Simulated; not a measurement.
# Vibrational spectrum of crystalline GaAs

GaAs (space group F4̄3m, No. 216); a = 5.676 Å. The phonons were computed with PBE+D3(BJ) by linear response on a 4 × 4 × 4 mesh of wavevectors, at the computed lattice constants. The density of states beside it is slightly smoothed.

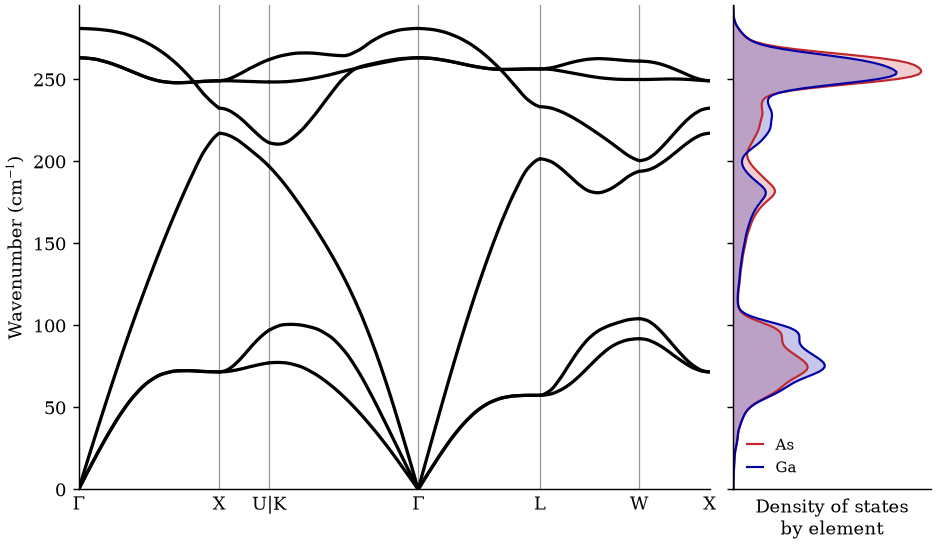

The highest frequency on these lines is 281 cm⁻¹, at Γ. Along Γ–X, for example, the two lowest branches coincide: they are the transverse acoustic pair, which reaches 71.7 cm⁻¹ at X. The zero-point energy comes to 33.0 meV per atom. The LO–TO splitting is included. It puts the highest mode at Γ, approached from X, at 281 cm⁻¹; without it all modes there would lie at 263 cm⁻¹ or below.

```
point              frequencies (cm⁻¹)
    Γ         0.0 (3×), 263 (2×), 281
    X   71.7 (2×), 217, 232, 249 (2×)
 U, K  77.2, 97.1, 197, 212, 248, 262
    L   57.4 (2×), 202, 233, 256 (2×)
    W   91.9, 104, 194, 200, 250, 261
```

Cost of the run (DFPT phonons, PBE+D3(BJ), GaAs, 2 atoms, k-mesh 12×12×12, cutoff 420 eV, q-mesh 4×4×4): 3.7 min of wall time on 4 threads of Intel Xeon Platinum 8488C (Sapphire Rapids), shared host.
